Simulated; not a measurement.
## GdTiGe: geometry relaxation (part 1 of 3)

The run: geometry relaxation of GdTiGe (P4/nmm, 6 atoms in the cell). Method and program: DFT PBE, spin-orbit coupling, plane waves, PAW.

The structure derives from an entry of the Crystallography Open Database. It belongs to a series of runs on one base structure; here: volume 21.523 Å³/atom. Figures and captions count atoms from 1; the log counts them from 0 in places.

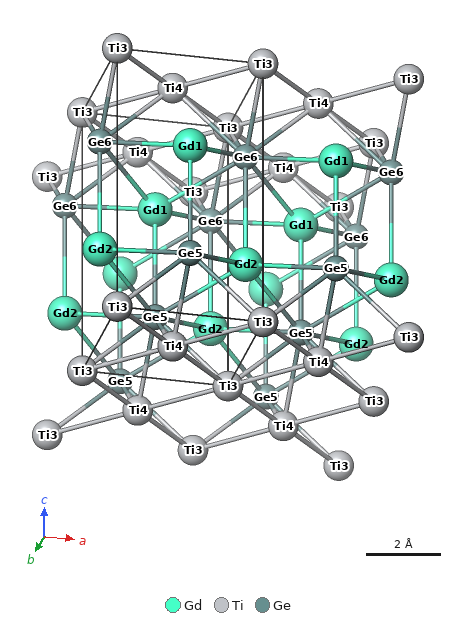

*The starting structure (ball-and-stick view of the cell of the calculation, repeated 2 × 2 × 1, seen at an oblique angle; atoms are numbered from 1 in the order of the input).*

Results in brief:

- outcome: converged
- space group (tolerance 0.01 Å): P4/nmm (129)
- electrons treated: 88
- free energy: −32278.5241 eV
- Fermi energy: 12.856 eV
- gap on the k-point mesh: none (metallic)
- net moment of the cell: 13.67 μB
- integrated absolute moment: 16.26 μB
- pressure: 0.00 GPa
- final volume: 129.14 Å³
- largest force (length of the vector) at the end: under 0.001 eV/Å
- final cell: a = 4.068 Å, b = 4.068 Å, c = 7.805 Å, α = 90.00°, β = 90.00°, γ = 90.00°
- hardware: 4 threads of Arm Neoverse V2, 24 GiB of memory available, shared host
- wall time: 7 min (CPU time 28 min)
- peak memory: 2.3 GiB

The input:
```yaml
crystal:
  lattice:
    - [4.0678355705, 0.0, 0.0]
    - [0.0, 4.0678355705, 0.0]
    - [0.0, 0.0, 7.8043063423]
  atoms:
    - { symbol: Gd, position: [0.5, 0.0, 0.6533902863], spin: 7.42, spin_axis: [0.0, 0.0, 1.0] }
    - { symbol: Gd, position: [0.0, 0.5, 0.3466097137], spin: 7.42, spin_axis: [0.0, 0.0, 1.0] }
    - { symbol: Ti, position: [0.0, 0.0, 0.0] }
    - { symbol: Ti, position: [0.5, 0.5, 0.0] }
    - { symbol: Ge, position: [0.5, 0.0, 0.2371170959] }
    - { symbol: Ge, position: [0.0, 0.5, 0.7628829041] }
basis:
  ecutwfc: 420
  ecutrho_ratio: 4
kpoints:
  mp_grid: { grid: [8, 8, 4] }
hamiltonian:
  xc: pbe
scf:
  occupations: { method: gaussian, width: 0.05 }
output:
  forces: true
  stress: true
  eigenvalues: true
  populations: true
magnetization:
  noncollinear: true
  spin_orbit: true
relax:
  f_tol: 0.01
  max_steps: 40
  cell: { stress_tol: 0.1, fix: [volume] }
```

Command:
```bash
dft run input.yaml --threads 4 --pin off --max-ram 8192MiB --backend cpu --events-out ev --progress --plain --runs-dir out
```

What the program printed:
```
Gd: projections on atomic orbitals take those of the free atom [Kr 4d10] 4f7 5s2 5p6 5d1 6s2, of charge +0.00 (hamiltonian.pseudopotentials.projection_atoms); the dataset's partial waves leave at most 3.2e-4 of an orbital's norm unspanned inside its sphere
band count auto-derived: 112, from the close of a first SCF at 106 (N_el = 88.0; filled up to band 88; 106 by the electrons, moments and atoms)
Engine: dft, aarch64-unknown-linux-gnu
Pseudopotentials: kind: paw_fr
Pseudopotential: Gd, paw_fr, valence charge 18, recommended cutoff 420 eV (normal), Gd.paw#standard-fr
Pseudopotential: Ti, paw_fr, valence charge 12, recommended cutoff 420 eV (normal), Ti.paw#standard-fr
Pseudopotential: Ge, paw_fr, valence charge 14, recommended cutoff 420 eV (normal), Ge.paw#standard-fr
Functional definition: PBE
  parameter kappa = 0.804
  parameter beta = 0.06672455060314922
  exchange = pbe_x(kappa = kappa, mu = beta*pi^2/3)
  correlation = pbe_c(beta = beta)
Crystal: 6 atoms, lattice volume = 129.140 Å³
Basis set: ecut = 420 eV, 2515 PW (Γ), exchange–correlation on 60×60×108 points (8 copies of the dense FFT grid, shifted against one another)
Bands: 106, of which v1, the nominal top of the filled ones, is band 88 counted from 1 (87 counted from 0)
Symmetry: 8 space group operations + 8 with time reversal
Magnetic group: BNS 129.417 (UNI 1077), of the structure as read, at distance tolerance 5.1e-5 Å
k-points: 45 of 256 (time reversal used)
Projection manifold: j_resolved (fully-relativistic pseudo-atomic orbitals)
Non-local potential: Gd, projectors of the file, l = 0: 3, l = 1: 4, l = 2: 4, l = 3: 6
Non-local potential: Ti, projectors of the file, l = 0: 3, l = 1: 4, l = 2: 6, l = 3: 2
Non-local potential: Ge, projectors of the file, l = 0: 2, l = 1: 4, l = 2: 6, l = 3: 2
PAW form: soft (Blöchl's): semilocal exchange-correlation on the pseudo side does not see the compensation charge
PAW one-centre angular grid: Gd, 590 points (default); XC on 64 Gauss nodes
PAW one-centre angular grid: Ti, 590 points (default); XC on 96 Gauss nodes
PAW one-centre angular grid: Ge, 590 points (default); XC on 64 Gauss nodes
Initial density: superposition of atomic densities (chi_scale 0.1, normalization cell, long waves kept (reshape's long-wave potential 0.15 eV rms))
Starting moments: Σ|m| = 14.84 μB on 2 of 6 sites
Initial wavefunctions: pseudopotential atomic-orbital guess
Functional: x = pbe(κ = 0.804, μ = 0.2195149727645171), c = pbe(β = 0.06672455060314922)
SCF iter   1: F=—  HF=-32275.758272 eV  |F-HF|=—  |Δ(HF+E_count)|=         —  Δρ=1.98e-1  dr2=1.04e2  dr2_m=1.05e1  ethr=3.10e-3  |M|=1.27e1 ∫|m|=1.28e1 μB  |m|>n=0.0e0 m-floor=0.0e0 τ_xc=0.0e0 mc-row=0.0e0  β_m=0.30  ⟨swp⟩=5.8  Hψ=24059  notcnv=0
preconditioner: auto → Kerker (q_TF=auto, 2.559 Å⁻¹)  [metal: Δε(μ)=0.002 eV  Ē_g=11.455 eV  σ=0.050 eV  W_gap=0.03  n_scr=38 (ndim 8)  ℏωp=26.9 eV  f_vac=0.000  D(μ)=26.28/eV (n_scr^D=482)]
spin=Noncollinear: Kerker preconditioning applied to the charge; magnetization (m_x, m_y, m_z) channels mix plain (no charge-response kernel on spin).
SCF iter   2: F=—  HF=-32290.899842 eV  |F-HF|=—  |Δ(HF+E_count)|=    1.51e1  Δρ=5.54e-1  dr2=5.77e2  dr2_m=9.23e0  ethr=3.10e-3  |M|=7.70e0 ∫|m|=7.97e0 μB  |m|>n=0.0e0 m-floor=0.0e0 τ_xc=6.3e-3 mc-row=0.0e0  β_m=0.30  ⟨swp⟩=6.3  Hψ=12922  notcnv=0  defer=195
SCF iter   3: F=—  HF=-32275.152071 eV  |F-HF|=—  |Δ(HF+E_count)|=    1.57e1  Δρ=3.14e-1  dr2=2.11e0  dr2_m=2.91e1  ethr=3.10e-3  |M|=1.45e1 ∫|m|=1.49e1 μB  |m|>n=0.0e0 m-floor=0.0e0 τ_xc=7.3e-3 mc-row=0.0e0  β_m=1.00  ⟨swp⟩=4.0  Hψ=12241  notcnv=0  defer=206
SCF iter   4: F=—  HF=-32270.873111 eV  |F-HF|=—  |Δ(HF+E_count)|=    4.28e0  Δρ=4.63e-2  dr2=3.52e0  dr2_m=8.36e-2  ethr=2.39e-3  |M|=1.36e1 ∫|m|=1.41e1 μB  |m|>n=0.0e0 m-floor=0.0e0 τ_xc=6.9e-3 mc-row=0.0e0  β_m=0.30  ⟨swp⟩=3.2  Hψ=10496  notcnv=0  defer=127
SCF iter   5: F=—  HF=-32274.976176 eV  |F-HF|=—  |Δ(HF+E_count)|=    4.10e0  Δρ=5.58e-2  dr2=2.38e0  dr2_m=9.23e-1  ethr=2.39e-3  |M|=1.44e1 ∫|m|=1.51e1 μB  |m|>n=0.0e0 m-floor=0.0e0 τ_xc=6.1e-3 mc-row=0.0e0  β_m=1.00  ⟨swp⟩=5.1  Hψ=14818  notcnv=0  defer=108
SCF iter   6: F=—  HF=-32275.952300 eV  |F-HF|=—  |Δ(HF+E_count)|=   9.76e-1  Δρ=2.66e-2  dr2=8.28e-1  dr2_m=1.01e-2  ethr=2.39e-3  |M|=1.44e1 ∫|m|=1.55e1 μB  |m|>n=0.0e0 m-floor=0.0e0 τ_xc=5.5e-3 mc-row=0.0e0  β_m=1.00  ⟨swp⟩=4.6  Hψ=10568  notcnv=0  defer=316
SCF iter   7: F=—  HF=-32277.204328 eV  |F-HF|=—  |Δ(HF+E_count)|=    1.25e0  Δρ=2.08e-2  dr2=8.44e-1  dr2_m=7.96e-3  ethr=9.40e-4  |M|=1.42e1 ∫|m|=1.56e1 μB  |m|>n=0.0e0 m-floor=0.0e0 τ_xc=5.8e-3 mc-row=0.0e0  β_m=0.30  ⟨swp⟩=3.0  Hψ=8862  notcnv=0  defer=450
Mixer restart at iter 7: flushing history
spin-set hold released at iteration 7 (site moments contracting): the magnetisation degrees of freedom join the quasi-Newton model from the next iteration; the mixer history was flushed
SCF iter   8: F=—  HF=-32277.804224 eV  |F-HF|=—  |Δ(HF+E_count)|=   6.00e-1  Δρ=8.34e-3  dr2=1.09e-1  dr2_m=9.44e-3  ethr=9.40e-4  |M|=1.41e1 ∫|m|=1.57e1 μB  |m|>n=0.0e0 m-floor=0.0e0 τ_xc=5.8e-3 mc-row=0.0e0  β_m=0.65  ⟨swp⟩=4.3  Hψ=10870  notcnv=0  defer=399
SCF iter   9: F=—  HF=-32278.807523 eV  |F-HF|=—  |Δ(HF+E_count)|=    1.00e0  Δρ=2.54e-2  dr2=1.84e0  dr2_m=9.45e-3  ethr=1.24e-4  |M|=1.39e1 ∫|m|=1.59e1 μB  |m|>n=0.0e0 m-floor=0.0e0 τ_xc=7.0e-3 mc-row=0.0e0  β_m=0.52  ⟨swp⟩=5.9  Hψ=14683  notcnv=0  defer=518
SCF iter  10: F=—  HF=-32278.513049 eV  |F-HF|=—  |Δ(HF+E_count)|=   2.94e-1  Δρ=5.81e-3  dr2=1.68e-2  dr2_m=9.98e-3  ethr=1.24e-4  |M|=1.38e1 ∫|m|=1.60e1 μB  |m|>n=0.0e0 m-floor=0.0e0 τ_xc=7.0e-3 mc-row=0.0e0  β_m=0.55  ⟨swp⟩=6.9  Hψ=14207  notcnv=0  defer=493
SCF iter  11: F=—  HF=-32278.515260 eV  |F-HF|=—  |Δ(HF+E_count)|=   2.21e-3  Δρ=4.61e-3  dr2=1.15e-3  dr2_m=6.29e-3  ethr=1.91e-5  |M|=1.38e1 ∫|m|=1.61e1 μB  |m|>n=0.0e0 m-floor=0.0e0 τ_xc=7.5e-3 mc-row=0.0e0  β_m=0.77  ⟨swp⟩=4.6  Hψ=10001  notcnv=0  defer=434
SCF iter  12: F=—  HF=-32278.524644 eV  |F-HF|=—  |Δ(HF+E_count)|=   9.38e-3  Δρ=1.63e-3  dr2=1.01e-2  dr2_m=9.85e-5  ethr=1.31e-6  |M|=1.37e1 ∫|m|=1.63e1 μB  |m|>n=0.0e0 m-floor=0.0e0 τ_xc=9.3e-3 mc-row=0.0e0  β_m=0.81  ⟨swp⟩=4.8  Hψ=10680  notcnv=0  defer=437
SCF iter  13: F=—  HF=-32278.523952 eV  |F-HF|=—  |Δ(HF+E_count)|=   6.92e-4  Δρ=6.33e-4  dr2=1.86e-3  dr2_m=2.57e-5  ethr=1.31e-6  |M|=1.37e1 ∫|m|=1.63e1 μB  |m|>n=0.0e0 m-floor=0.0e0 τ_xc=9.2e-3 mc-row=0.0e0  β_m=0.77  ⟨swp⟩=2.3  Hψ=8046  notcnv=0  defer=430
SCF iter  14: F=—  HF=-32278.523870 eV  |F-HF|=—  |Δ(HF+E_count)|=   8.17e-5  Δρ=2.10e-4  dr2=1.42e-4  dr2_m=1.31e-5  ethr=1.31e-6  |M|=1.37e1 ∫|m|=1.63e1 μB  |m|>n=0.0e0 m-floor=0.0e0 τ_xc=9.3e-3 mc-row=0.0e0  β_m=0.75  ⟨swp⟩=3.8  Hψ=8788  notcnv=0  defer=429
SCF iter  15: F=—  HF=-32278.523870 eV  |F-HF|=—  |Δ(HF+E_count)|=   1.61e-7  Δρ=1.12e-4  dr2=3.53e-5  dr2_m=2.85e-6  ethr=1.62e-7  |M|=1.37e1 ∫|m|=1.63e1 μB  |m|>n=0.0e0 m-floor=0.0e0 τ_xc=9.4e-3 mc-row=0.0e0  β_m=0.80  ⟨swp⟩=2.4  Hψ=7950  notcnv=0  defer=423
SCF iter  16: F=—  HF=-32278.524050 eV  |F-HF|=—  |Δ(HF+E_count)|=   1.80e-4  Δρ=4.89e-5  dr2=2.84e-6  dr2_m=7.10e-7  ethr=4.01e-8  |M|=1.37e1 ∫|m|=1.63e1 μB  |m|>n=0.0e0 m-floor=0.0e0 τ_xc=9.4e-3 mc-row=0.0e0  β_m=0.79  ⟨swp⟩=2.0  Hψ=8472  notcnv=0  defer=422
SCF iter  17: F=—  HF=-32278.524051 eV  |F-HF|=—  |Δ(HF+E_count)|=   1.08e-6  Δρ=1.19e-5  dr2=6.54e-7  dr2_m=1.07e-8  ethr=3.22e-9  |M|=1.37e1 ∫|m|=1.63e1 μB  |m|>n=0.0e0 m-floor=0.0e0 τ_xc=9.3e-3 mc-row=0.0e0  β_m=0.89  ⟨swp⟩=2.1  Hψ=8225  notcnv=0  defer=422
SCF iter  18: F=—  HF=-32278.524051 eV  |F-HF|=—  |Δ(HF+E_count)|=   4.59e-8  Δρ=8.64e-6  dr2=2.34e-7  dr2_m=3.41e-9  ethr=7.43e-10  |M|=1.37e1 ∫|m|=1.63e1 μB  |m|>n=0.0e0 m-floor=0.0e0 τ_xc=9.3e-3 mc-row=0.0e0  β_m=0.95  ⟨swp⟩=2.1  Hψ=8180  notcnv=0  defer=422
SCF iter  19: F=-32278.524051 eV  HF=-32278.524051 eV  |F-HF|=3.67e-9  |Δ(HF+E_count)|=   3.01e-9  Δρ=1.91e-6  dr2=7.41e-9  dr2_m=3.36e-10  ethr=1.14e-10  |M|=1.37e1 ∫|m|=1.63e1 μB  |m|>n=0.0e0 m-floor=0.0e0 τ_xc=9.3e-3 mc-row=0.0e0  ⟨swp⟩=15.4  Hψ=28197  notcnv=0
SCF 1, on 106 bands, converged in 19 iterations: F = -32278.524051 eV; the run's SCF on all bands comes behind
  greatest PAW one-centre occupation: 0.999 electrons in one spin orbital (limit 2), on the Ti atom at site 3 (counted from 0), in its partial waves of l = 0
Bands: 112, of which v1, the nominal top of the filled ones, is band 88 counted from 1 (87 counted from 0)
Projection manifold: j_resolved (fully-relativistic pseudo-atomic orbitals)
Initial density: handed on by an earlier stage of this run
Starting moments: Σ|m| = 14.84 μB on 2 of 6 sites; this step starts from the density that it was given
iter 1 solved again at ethr=1.31e-7 eV; its pass at ethr=3.10e-3 eV (dr2=1.16e-4 eV) is discarded
SCF iter   1: F=—  HF=-32278.523864 eV  |F-HF|=—  |Δ(HF+E_count)|=         —  Δρ=1.94e-6  dr2=1.18e-8  dr2_m=4.07e-10  ethr=1.31e-7  |M|=1.37e1 ∫|m|=1.63e1 μB  |m|>n=0.0e0 m-floor=0.0e0 τ_xc=9.3e-3 mc-row=0.0e0  β_m=0.30  ⟨swp⟩=4.2  Hψ=41218  notcnv=0
eigensolver tolerance schedule: the retry pair's looser diagonalisation over-reported the residual by 9797.48 of it (diagonalisation noise at 0.71 of the residual, at the tolerance the schedule requests for it); recorded, not acted on — ethr = c·dr2/N_el stays at c = 1.0e-1
preconditioner: auto → Kerker (q_TF=auto, 2.559 Å⁻¹)  [metal: Δε(μ)=0.029 eV  Ē_g=13.471 eV  σ=0.050 eV  W_gap=0.32  n_scr=38 (ndim 8)  ℏωp=26.9 eV  f_vac=0.000  D(μ)=1.92/eV (n_scr^D=8)]
spin=Noncollinear: Kerker preconditioning applied to the charge; magnetization (m_x, m_y, m_z) channels mix plain (no charge-response kernel on spin).
SCF iter   2: F=—  HF=-32278.524051 eV  |F-HF|=—  |Δ(HF+E_count)|=   1.87e-4  Δρ=1.21e-6  dr2=2.56e-9  dr2_m=1.96e-10  ethr=1.34e-11  |M|=1.37e1 ∫|m|=1.63e1 μB  |m|>n=0.0e0 m-floor=0.0e0 τ_xc=9.3e-3 mc-row=0.0e0  β_m=0.35  ⟨swp⟩=10.4  Hψ=24892  notcnv=0
SCF iter   3: F=-32278.524051 eV  HF=-32278.524051 eV  |F-HF|=5.17e-10  |Δ(HF+E_count)|=  6.11e-10  Δρ=8.98e-7  dr2=1.41e-9  dr2_m=1.42e-10  ethr=2.91e-12  |M|=1.37e1 ∫|m|=1.63e1 μB  |m|>n=0.0e0 m-floor=0.0e0 τ_xc=9.3e-3 mc-row=0.0e0  ⟨swp⟩=1.0  Hψ=10846  notcnv=0
SCF 2 converged in 3 iterations: F = -32278.524051 eV  dr2 = 1.41e-9
relax step   1: F+E_penalty+E_count = -32278.52405096 eV  Δ(F+E_penalty+E_count) = +0.000e0 eV  max|allowed force component| = 1.143e-2 eV/Å  Δτ_max = 0.0000 Å  P = -0.021 GPa  Ω = 129.140 Å³  fix = [volume]  reactions: volume -0.021 GPa  (22 SCF iters, dr2 threshold 1.00e-7 eV, accepted)
Projection manifold: j_resolved (fully-relativistic pseudo-atomic orbitals)
Initial wavefunctions: those handed on with the density
iter 1 solved again at ethr=1.82e-6 eV; its pass at ethr=3.10e-3 eV (dr2=1.60e-3 eV) is discarded
```
